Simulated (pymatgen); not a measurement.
# What a change of the lattice constants does to the lines of Na₄Ga₃BSi₃H₄O₁₂

Na₄Ga₃BSi₃H₄O₁₂ in the cubic space group P4̄3n, a = 9.041 Å (computed by DFT). Kinematic patterns for Cu Kα radiation (1.5418 Å), computed for this cell and for copies with all axes scaled by −2.0 % and −1.0 %.

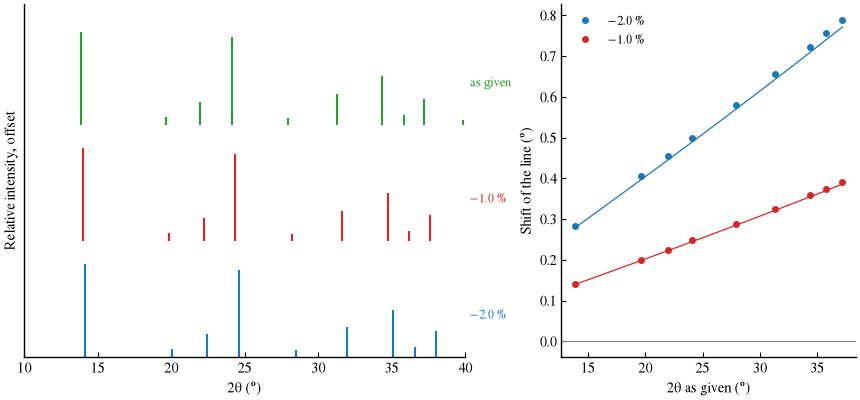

When every axis shrinks by 2.0 %, (110) at 13.85° moves by 0.28° and (321) at 37.21° by 0.79°. Differentiating Bragg's law gives Δ(2θ) = −2 tan θ · Δd/d (the curves on the right), so the same strain shifts lines at high angles most. That's why lattice constants are best taken from them. The structure is taken as given: this run doesn't tell whether it is the form that the compound takes at room conditions.

Measured cost of the runs behind these results (pymatgen, X-ray powder pattern, Na4Ga3Si3BH4O12): 3 runs, 1.2 to 1.3 s each, on 1 thread of Arm Neoverse V2, shared host.
